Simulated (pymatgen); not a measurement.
# X-ray and neutron powder patterns of FeSb

FeSb (space group P6₃/mmc, No. 194); a = 4.060 Å and c = 5.130 Å. Both patterns were computed from this one structure by kinematic theory, for Cu Kα₁ radiation (1.5406 Å) and neutrons of 1.594 Å (nuclear scattering alone). The axis Q = 4π sin θ/λ doesn’t depend on the wavelength, so lines of the same planes stand at the same place.

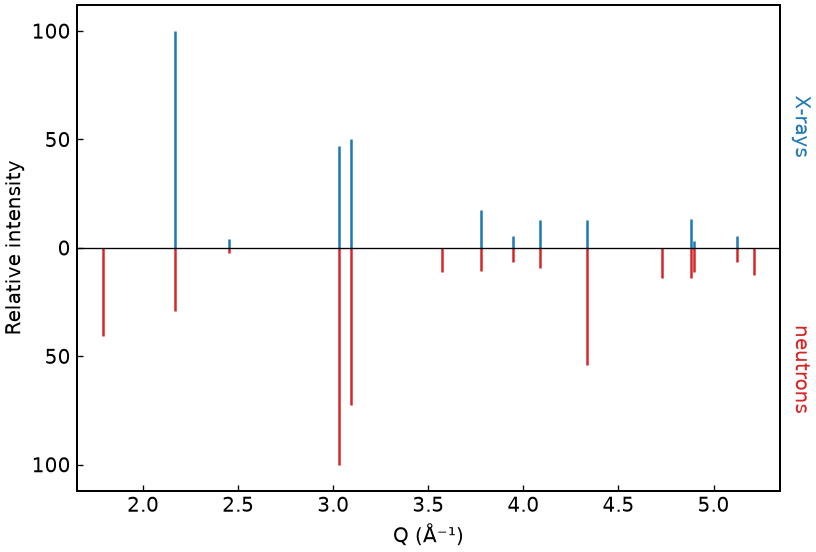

In the range that both cover, (101) (d = 2.900 Å) is the strongest line with X-rays and (102) (d = 2.072 Å) with neutrons. (102) goes from 47 % with X-rays to 100 % with neutrons. (101) goes from 100 % with X-rays to 29 % with neutrons. X-rays scatter from electrons, so Sb with 51 of them outweighs Fe with 26, and the atoms' scattering falls off towards high Q. Neutrons scatter from nuclei, without such a fall-off, and with scattering lengths that have nothing to do with the number of electrons: 5.6 fm for Sb and 9.4 fm for Fe. The X-ray pattern was computed with a B factor of 0.7 Å², the neutron pattern with the atoms at rest. Both patterns are scaled to their strongest line in the range shown; lines under about 0.5 % are missing.

What the underlying runs cost (pymatgen, FeSb), all on 1 thread of Intel Xeon 6975P-C (Granite Rapids), shared host:

| run | wall time |
| --- | --- |
| X-ray powder pattern | 2.6 s |
| neutron powder pattern | 2.4 s |
